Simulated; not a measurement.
# Fermi-contact shifts in LiVSi2O6

How far does V shift the 7Li, 29Si and 17O resonances of LiVSi2O6 at 298 K?

Calculated with an electronic-structure code; DFT, PBEsol+U, plane-wave PAW, default files (PAW set soft_2), collinear spin, scalar-relativistic.

## Step 1: The starting structure

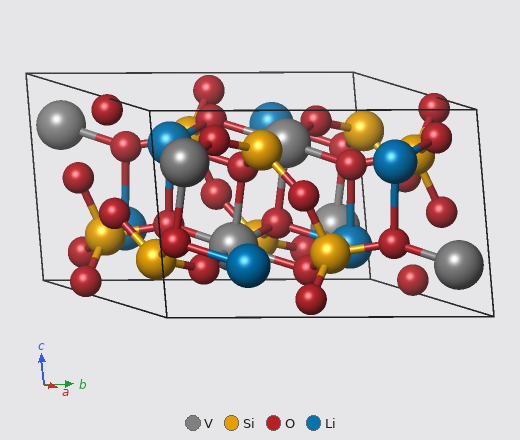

Start, viewed slightly off an axis; vanadium grey, silicon orange, oxygen red, lithium blue. This picture shows the conventional cell, with its axes. Bonds to atoms that aren't drawn are left out. Some periodic images of atoms are drawn too.

The cell is an entry of the Crystallography Open Database; it need not be the form that is stable at ambient conditions. The atoms were relaxed beforehand at this level of theory at fixed cell, with all moments parallel.

## Step 2: The ferromagnetic state

With all V moments parallel, the spin density at each nucleus is that of the fully magnetised paramagnet. A Hubbard U holds the open shell closer to the ion than the plain functional does, which changes how much spin reaches the ligands.

File input.yaml:

```yaml
crystal:
  lattice:
    - [4.81495, -4.2925, 0.0]
    - [4.81495, 4.2925, 0.0]
    - [-1.7905958711, 0.0, 4.9965433768]
  atoms:
    - { symbol: V, position: [0.9060599261, 0.0939400739, 0.25], spin: 2.0 }
    - { symbol: V, position: [0.0939400739, 0.9060599261, 0.75], spin: 2.0 }
    - { symbol: Si, position: [0.795016374, 0.6121792479, 0.2290614359] }
    - { symbol: Si, position: [0.3878207521, 0.204983626, 0.2709385641] }
    - { symbol: Si, position: [0.204983626, 0.3878207521, 0.7709385641] }
    - { symbol: Si, position: [0.6121792479, 0.795016374, 0.7290614359] }
    - { symbol: O, position: [0.6452861957, 0.6414441588, 0.9400342535] }
    - { symbol: O, position: [0.3585558412, 0.3547138043, 0.5599657465] }
    - { symbol: O, position: [0.3547138043, 0.3585558412, 0.0599657465] }
    - { symbol: O, position: [0.6414441588, 0.6452861957, 0.4400342535] }
    - { symbol: O, position: [0.8920563537, 0.3693563244, 0.1681073588] }
    - { symbol: O, position: [0.6306436756, 0.1079436463, 0.3318926412] }
    - { symbol: O, position: [0.1079436463, 0.6306436756, 0.8318926412] }
    - { symbol: O, position: [0.3693563244, 0.8920563537, 0.6681073588] }
    - { symbol: O, position: [0.2027835657, 0.028122028, 0.1568515499] }
    - { symbol: O, position: [0.971877972, 0.7972164343, 0.3431484501] }
    - { symbol: O, position: [0.7972164343, 0.971877972, 0.8431484501] }
    - { symbol: O, position: [0.028122028, 0.2027835657, 0.6568515499] }
    - { symbol: Li, position: [0.2622633039, 0.7377366961, 0.25] }
    - { symbol: Li, position: [0.7377366961, 0.2622633039, 0.75] }
magnetization:
  spin_polarized: true
kpoints:
  mp_grid: { grid: [4, 4, 4] }
scf:
  lower_state_search: "off"
  occupations: { method: fermi_dirac, width: 0.02 }
hamiltonian:
  xc: pbesol
  hubbard: [{ species: V, l: d, u_eff: 3.25 }]
output:
  efg:
    contact_densities: true
    quadrupole_moments_barn: { V: -0.052, O: -0.02558, Li: -0.0401 }
  forces: false
  write_density: true
  write_potential: true
  elf: true
  volumetric_format: npy
```

Run with:

```bash
> dft run input.yaml --threads 4 --pin off --max-ram 16384MiB --backend cpu --events-out ev --progress --plain --runs-dir out
```

Numbers of over 12 decimals in the logs are rounded to 6 here.

What it wrote:

```text
[a pick of lines, long numbers rounded; other set-up, energy and force rows are left out]
Functional definition: PBEsol
Crystal: 20 atoms, lattice volume = 206.539 Å³
Basis set: ecut = 420 eV, 4031 PW (Γ)
Symmetry: 4 space group operations
Magnetic group: BNS 15.85 (UNI 92), of the structure as read, at distance tolerance 5.9e-5 Å
k-points: 24 of 64
Functional: x = pbesol(κ = 0.804, μ = 0.123457), c = pbesol(β = 0.046)
SCF iter   1: F=—  HF=-15420.246941 eV  |F-HF|=—  |Δ(HF+E_count)|=         —  Δρ=1.07e-1 (↑1.07e-1 ↓5.46e-2)  dr2=9.45e1  dr2_m=2.12e0  M=5.095 μB ∫|m|=6.621 μB  β_m=1.00  ethr=3.10e-3  ⟨swp⟩=6.2  Hψ=16189  notcnv=0  defer=103
preconditioner: auto → Kerker (q_TF=auto, 2.492 Å⁻¹)  [metal: Δε(μ)=0.004 eV  Ē_g=14.016 eV  σ=0.020 eV  W_gap=0.05  n_scr=52 (ndim 8)  ℏωp=25.8 eV  f_vac=0.000  D(μ)=12.35/eV (n_scr^D=124)]
SCF iter   2: F=—  HF=-15412.657441 eV  |F-HF|=—  |Δ(HF+E_count)|=    7.59e0  Δρ=4.36e-2 (↑4.36e-2 ↓3.84e-2)  dr2=1.58e1  dr2_m=6.78e-1  M=4.000 μB ∫|m|=5.177 μB  β_m=0.30  ethr=3.10e-3  ⟨swp⟩=3.0  Hψ=7978  notcnv=0  defer=767
preconditioner: auto → Resta (q_TF=auto, 2.492 Å⁻¹)  ε∞=4.1  [insulator: Δε(μ)=0.116 eV  Ē_g=14.643 eV  σ=0.020 eV  W_gap=0.89  n_scr=52 (ndim 8)  ℏωp=25.8 eV  f_vac=0.000  D(μ)=1.22/eV (n_scr^D=4)  ε∞_Penn≈4.1]
SCF iter   3: F=—  HF=-15410.680958 eV  |F-HF|=—  |Δ(HF+E_count)|=    1.98e0  Δρ=2.73e-2 (↑2.73e-2 ↓2.36e-2)  dr2=6.38e0  dr2_m=4.03e-1  M=4.000 μB ∫|m|=5.037 μB  β_m=0.30  ethr=3.10e-3  ⟨swp⟩=2.0  Hψ=6199  notcnv=0  defer=765
SCF iter   4: F=—  HF=-15409.962373 eV  |F-HF|=—  |Δ(HF+E_count)|=   7.19e-1  Δρ=1.84e-2 (↑1.84e-2 ↓1.65e-2)  dr2=1.44e0  dr2_m=2.83e-1  M=4.000 μB ∫|m|=4.796 μB  β_m=0.30  ethr=3.10e-3  ⟨swp⟩=2.4  Hψ=6281  notcnv=0  defer=786
SCF iter   5: F=—  HF=-15410.079389 eV  |F-HF|=—  |Δ(HF+E_count)|=   1.17e-1  Δρ=1.42e-2 (↑1.42e-2 ↓8.44e-3)  dr2=2.17e-1  dr2_m=2.07e-1  M=4.000 μB ∫|m|=4.574 μB  β_m=0.30  ethr=1.20e-3  ⟨swp⟩=3.2  Hψ=6065  notcnv=0  defer=775
SCF iter   6: F=—  HF=-15410.301864 eV  |F-HF|=—  |Δ(HF+E_count)|=   2.22e-1  Δρ=1.00e-2 (↑1.00e-2 ↓6.77e-3)  dr2=1.13e-1  dr2_m=1.14e-1  M=4.000 μB ∫|m|=4.507 μB  β_m=0.30  ethr=1.81e-4  ⟨swp⟩=2.0  Hψ=4331  notcnv=0  defer=793
SCF iter   7: F=—  HF=-15410.410992 eV  |F-HF|=—  |Δ(HF+E_count)|=   1.09e-1  Δρ=6.21e-3 (↑4.72e-3 ↓6.21e-3)  dr2=9.54e-3  dr2_m=5.42e-2  M=4.000 μB ∫|m|=4.478 μB  β_m=1.00  ethr=9.41e-5  ⟨swp⟩=3.1  Hψ=7076  notcnv=0  defer=793
SCF iter   8: F=—  HF=-15410.487093 eV  |F-HF|=—  |Δ(HF+E_count)|=   7.61e-2  Δρ=1.36e-3 (↑1.36e-3 ↓7.01e-4)  dr2=3.45e-3  dr2_m=1.60e-3  M=4.000 μB ∫|m|=4.397 μB  β_m=0.30  ethr=7.95e-6  ⟨swp⟩=2.5  Hψ=6333  notcnv=0  defer=793
SCF iter   9: F=—  HF=-15410.520191 eV  |F-HF|=—  |Δ(HF+E_count)|=   3.31e-2  Δρ=1.24e-3 (↑1.24e-3 ↓6.89e-4)  dr2=1.82e-3  dr2_m=1.57e-3  M=4.000 μB ∫|m|=4.369 μB  β_m=0.30  ethr=2.88e-6  ⟨swp⟩=2.0  Hψ=4240  notcnv=0  defer=793
SCF iter  10: F=—  HF=-15410.537821 eV  |F-HF|=—  |Δ(HF+E_count)|=   1.76e-2  Δρ=1.07e-3 (↑1.07e-3 ↓7.02e-4)  dr2=1.09e-3  dr2_m=1.35e-3  M=4.000 μB ∫|m|=4.348 μB  β_m=0.65  ethr=1.52e-6  ⟨swp⟩=2.1  Hψ=4733  notcnv=0  defer=793
[...]
SCF iter  13: F=—  HF=-15410.560008 eV  |F-HF|=—  |Δ(HF+E_count)|=   1.83e-4  Δρ=2.23e-4 (↑2.23e-4 ↓3.89e-5)  dr2=3.83e-5  dr2_m=2.37e-5  M=4.000 μB ∫|m|=4.269 μB  β_m=0.93  ethr=2.50e-7  ⟨swp⟩=2.0  Hψ=6180  notcnv=0  defer=793
SCF iter  14: F=—  HF=-15410.560257 eV  |F-HF|=—  |Δ(HF+E_count)|=   2.48e-4  Δρ=2.00e-4 (↑2.00e-4 ↓3.63e-5)  dr2=2.87e-5  dr2_m=1.95e-5  M=4.000 μB ∫|m|=4.268 μB  β_m=0.97  ethr=3.19e-8  ⟨swp⟩=2.0  Hψ=6488  notcnv=0  defer=793
SCF iter  15: F=—  HF=-15410.560638 eV  |F-HF|=—  |Δ(HF+E_count)|=   3.81e-4  Δρ=1.79e-4 (↑1.79e-4 ↓7.23e-5)  dr2=4.44e-5  dr2_m=1.37e-5  M=4.000 μB ∫|m|=4.268 μB  β_m=0.23  ethr=2.39e-8  ⟨swp⟩=2.0  Hψ=6051  notcnv=0  defer=793
SCF iter  16: F=—  HF=-15410.560983 eV  |F-HF|=—  |Δ(HF+E_count)|=   3.46e-4  Δρ=1.34e-4 (↑1.34e-4 ↓1.56e-5)  dr2=9.21e-6  dr2_m=8.83e-6  M=4.000 μB ∫|m|=4.270 μB  β_m=0.22  ethr=2.39e-8  ⟨swp⟩=2.0  Hψ=6057  notcnv=0  defer=793
SCF iter  17: F=—  HF=-15410.561298 eV  |F-HF|=—  |Δ(HF+E_count)|=   3.15e-4  Δρ=1.05e-4 (↑1.05e-4 ↓2.92e-5)  dr2=9.17e-6  dr2_m=5.07e-6  M=4.000 μB ∫|m|=4.270 μB  β_m=0.85  ethr=7.67e-9  ⟨swp⟩=2.9  Hψ=6243  notcnv=0  defer=793
SCF iter  18: F=—  HF=-15410.561666 eV  |F-HF|=—  |Δ(HF+E_count)|=   3.68e-4  Δρ=9.78e-5 (↑9.78e-5 ↓2.64e-5)  dr2=8.17e-6  dr2_m=4.56e-6  M=4.000 μB ∫|m|=4.270 μB  β_m=0.92  ethr=7.65e-9  ⟨swp⟩=3.0  Hψ=8310  notcnv=0  defer=793
SCF iter  19: F=—  HF=-15410.561685 eV  |F-HF|=—  |Δ(HF+E_count)|=   1.89e-5  Δρ=3.15e-5 (↑3.15e-5 ↓1.13e-5)  dr2=1.35e-6  dr2_m=4.32e-7  M=4.000 μB ∫|m|=4.271 μB  β_m=0.96  ethr=6.80e-9  ⟨swp⟩=2.2  Hψ=6088  notcnv=0  defer=793
SCF iter  20: F=—  HF=-15410.561699 eV  |F-HF|=—  |Δ(HF+E_count)|=   1.39e-5  Δρ=1.32e-5 (↑1.32e-5 ↓9.29e-6)  dr2=6.10e-7  dr2_m=4.44e-8  M=4.000 μB ∫|m|=4.271 μB  β_m=0.93  ethr=1.13e-9  ⟨swp⟩=2.9  Hψ=6445  notcnv=0  defer=793
SCF iter  21: F=—  HF=-15410.561699 eV  |F-HF|=—  |Δ(HF+E_count)|=   1.37e-7  Δρ=6.93e-6 (↑6.93e-6 ↓3.20e-6)  dr2=8.19e-8  dr2_m=1.80e-8  M=4.000 μB ∫|m|=4.271 μB  β_m=0.92  ethr=8.33e-11  ⟨swp⟩=10.1  Hψ=20349  notcnv=0
[...]
atom   2  V  V_zz =    -8.294603   η = 0.0880   by run symmetry: allowed   C_q = +10.4293 MHz
            electrostatic potential = -2688.093061 V   contact ρ = 65837.469514 e/Å³   contact ρ_s (e/Å³): all electrons -1.583000, valence +1.692560
  atom   3  Si V_zz =    -2.328509   η = 0.2339   by run symmetry: allowed
            electrostatic potential = -1358.074187 V   contact ρ = 12753.024010 e/Å³   contact ρ_s (e/Å³): all electrons +0.108553, valence +0.109356
  atom   4  Si V_zz =    -2.328509   η = 0.2339   by run symmetry: allowed
            electrostatic potential = -1358.074187 V   contact ρ = 12753.024010 e/Å³   contact ρ_s (e/Å³): all electrons +0.108553, valence +0.109356
  atom   5  Si V_zz =    -2.328509   η = 0.2339   by run symmetry: allowed
            electrostatic potential = -1358.074187 V   contact ρ = 12753.024010 e/Å³   contact ρ_s (e/Å³): all electrons +0.108553, valence +0.109356
  atom   6  Si V_zz =    -2.328509   η = 0.2339   by run symmetry: allowed
            electrostatic potential = -1358.074187 V   contact ρ = 12753.024010 e/Å³   contact ρ_s (e/Å³): all electrons +0.108553, valence +0.109356
  atom   7  O  V_zz =    +8.468666   η = 0.1664   by run symmetry: allowed   C_q = -5.2381 MHz
            electrostatic potential = -621.494492 V   contact ρ = 2140.446736 e/Å³   contact ρ_s (e/Å³): all electrons +0.005905, valence +0.004201
  atom   8  O  V_zz =    +8.468666   η = 0.1664   by run symmetry: allowed   C_q = -5.2381 MHz
            electrostatic potential = -621.494492 V   contact ρ = 2140.446736 e/Å³   contact ρ_s (e/Å³): all electrons +0.005905, valence +0.004201
  atom   9  O  V_zz =    +8.468666   η = 0.1664   by run symmetry: allowed   C_q = -5.2381 MHz
            electrostatic potential = -621.494492 V   contact ρ = 2140.446736 e/Å³   contact ρ_s (e/Å³): all electrons +0.005905, valence +0.004201
  atom  10  O  V_zz =    +8.468666   η = 0.1664   by run symmetry: allowed   C_q = -5.2381 MHz
            electrostatic potential = -621.494492 V   contact ρ = 2140.446736 e/Å³   contact ρ_s (e/Å³): all electrons +0.005905, valence +0.004201
  atom  11  O  V_zz =    +6.001963   η = 0.2369   by run symmetry: allowed   C_q = -3.7123 MHz
            electrostatic potential = -622.211078 V   contact ρ = 2141.655312 e/Å³   contact ρ_s (e/Å³): all electrons -0.135873, valence -0.141853
  atom  12  O  V_zz =    +6.001963   η = 0.2369   by run symmetry: allowed   C_q = -3.7123 MHz
            electrostatic potential = -622.211078 V   contact ρ = 2141.655312 e/Å³   contact ρ_s (e/Å³): all electrons -0.135873, valence -0.141853
  atom  13  O  V_zz =    +6.001963   η = 0.2369   by run symmetry: allowed   C_q = -3.7123 MHz
            electrostatic potential = -622.211078 V   contact ρ = 2141.655312 e/Å³   contact ρ_s (e/Å³): all electrons -0.135873, valence -0.141853
  atom  14  O  V_zz =    +6.001963   η = 0.2369   by run symmetry: allowed   C_q = -3.7123 MHz
            electrostatic potential = -622.211078 V   contact ρ = 2141.655312 e/Å³   contact ρ_s (e/Å³): all electrons -0.135873, valence -0.141853
  atom  15  O  V_zz =    +4.958177   η = 0.7913   by run symmetry: allowed   C_q = -3.0667 MHz
            electrostatic potential = -621.646411 V   contact ρ = 2141.401657 e/Å³   contact ρ_s (e/Å³): all electrons -0.141527, valence -0.145399
  atom  16  O  V_zz =    +4.958177   η = 0.7913   by run symmetry: allowed   C_q = -3.0667 MHz
            electrostatic potential = -621.646411 V   contact ρ = 2141.401657 e/Å³   contact ρ_s (e/Å³): all electrons -0.141527, valence -0.145399
  atom  17  O  V_zz =    +4.958177   η = 0.7913   by run symmetry: allowed   C_q = -3.0667 MHz
            electrostatic potential = -621.646411 V   contact ρ = 2141.401657 e/Å³   contact ρ_s (e/Å³): all electrons -0.141527, valence -0.145399
  atom  18  O  V_zz =    +4.958177   η = 0.7913   by run symmetry: allowed   C_q = -3.0667 MHz
            electrostatic potential = -621.646411 V   contact ρ = 2141.401657 e/Å³   contact ρ_s (e/Å³): all electrons -0.141527, valence -0.145399
  atom  19  Li V_zz =    -0.080946   η = 0.6633   by run symmetry: allowed   C_q = +0.0785 MHz
            electrostatic potential = -169.770072 V   contact ρ = 92.877550 e/Å³   contact ρ_s (e/Å³): all electrons +0.013818, valence +0.013597
  atom  20  Li V_zz =    -0.080946   η = 0.6633   by run symmetry: allowed   C_q = +0.0785 MHz
            electrostatic potential = -169.770072 V   contact ρ = 92.877550 e/Å³   contact ρ_s (e/Å³): all electrons +0.013818, valence +0.013597
--- Band table (eV; the first three rows and the last of 48) ---
  k-point 0 ↑: bands = ["-57.5034", "-57.4925", "-36.4902", "-36.4902", "-31.6185", "-31.5993", "-31.5964", "-31.5741", "-31.1919", "-31.1343", "-13.6470", "-13.2297", "-11.9666", "-11.9288", "-11.8120", "-11.7413", "-11.7253", "-11.2804", "-11.0631", "-10.9527", "-10.8496", "-10.7833", "-2.6140", "-2.5420", "-0.8366", "0.1440", "0.3303", "0.4970", "0.5085", "0.6912", "0.9223", "1.0274", "1.4078", "1.7184", "2.0180", [...]
  k-point 1 ↑: bands = ["-57.5018", "-57.4941", "-36.4902", "-36.4901", "-31.6186", "-31.6089", "-31.5864", "-31.5745", "-31.1834", "-31.1426", "-13.4762", "-13.1110", "-12.4080", "-12.3004", "-11.7306", "-11.5561", "-11.5248", "-11.3129", "-10.9924", "-10.9607", "-10.8781", "-10.8009", "-2.2578", "-2.1761", "-0.8431", "-0.4278", "0.1302", "0.4032", "0.5880", "0.7727", "1.0290", "1.1910", "1.4685", "1.6577", "1.9337" [...]
  k-point 2 ↑: bands = ["-57.4979", "-57.4979", "-36.4902", "-36.4902", "-31.6163", "-31.6163", "-31.5780", "-31.5780", "-31.1629", "-31.1629", "-13.0123", "-13.0123", "-12.7749", "-12.7749", "-11.5644", "-11.5644", "-11.4055", "-11.4055", "-10.9292", "-10.9292", "-10.8754", "-10.8754", "-1.4685", "-1.4685", "-1.2922", "-1.2922", "0.2996", "0.2996", "0.5586", "0.5586", "1.1975", "1.1975", "1.6392", "1.6392", "2.0784" [...]
  k-point 23 ↓: bands = ["-55.6144", "-55.6144", "-36.4881", "-36.4881", "-30.0432", "-30.0432", "-30.0012", "-30.0012", "-28.7453", "-28.7453", "-12.9148", "-12.9148", "-12.8055", "-12.8055", "-11.5504", "-11.5504", "-11.3701", "-11.3701", "-11.0650", "-11.0650", "-10.8346", "-10.8346", "-1.3217", "-1.3217", "-1.1649", "-1.1649", "0.6730", "0.6730", "0.7946", "0.7946", "1.5973", "1.5973", "1.7881", "1.7881", "1.9412 [...]
Occupation matrices written to <dir>
[key lines of the parts left out:]
SCF converged after 22 iterations
Magnetization: 4.0000 μB (62.0000 up, 58.0000 down)
Free energy (F): -15410.561699 eV
Fermi energy:    8.059504 eV
```

Elapsed: 18 s, on 4 threads of Intel Xeon 6975P-C (Granite Rapids), shared host; peak memory 1.3 GiB.

The cell holds 4.00 μB on 2 V, so S = 1.00. The contact field is B = (2μ₀/3) μB ρ_s, 7.769 T for 1 e/Å³, and A_iso = γB/(2πS) sums over all ions. The valence part leaves out the polarisation of the shells that the files keep in the core (H has none; for Li and Na most or all inner electrons count as valence):

| site | atom | atoms in cell | links to V | field (T) | valence part (T) | A_iso (MHz) |
| --- | --- | --- | --- | --- | --- | --- |
| Li | 19 | 2 | 3 V through links of 95 to 97° (6) | 0.107 | 0.106 | 1.78 |
| Si | 3 | 4 | 3 V through links of 121° (2) and 145° (1) | 0.843 | 0.850 | -7.14 |
| O(1) | 7 | 4 | no V within 3.2 Å | 0.0459 | 0.0326 | -0.265 |
| O(2) | 11 | 4 | bonded to 1 V at 1.92 Å | -1.06 | -1.10 | 6.10 |
| O(3) | 15 | 4 | bonded to 2 V at 2.07 Å | -1.10 | -1.13 | 6.35 |

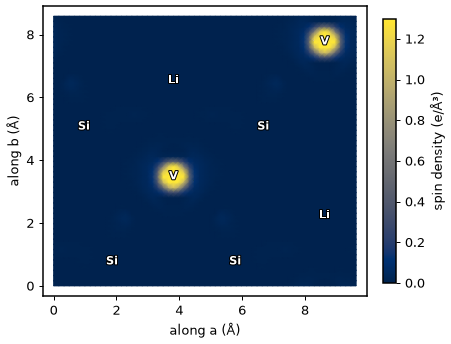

Spin density in the ab plane of the conventional cell at fractional z = 0.250, with atoms of V and Si and Li within 0.2 Å of it. The map starts off the cell's origin, so that atoms lie inside it.

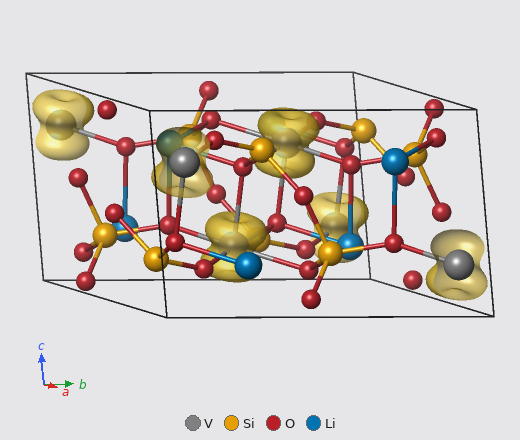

Surface of spin density = 0.2 e/Å³, which holds about 70 % of the integral of its size. Bonds to atoms that aren't drawn are left out.

(Part 1 of 2 ends here.)

[Logs are printed without paths, hosts, clocks, repeated set-up lines and the standing remarks that a program may print on its own settings, such as how far it seeks lower states.]

[Hosts, paths, dates, database ids (printed as entryN), source tags and the programs' standing remarks are cut or masked in the printed files.]
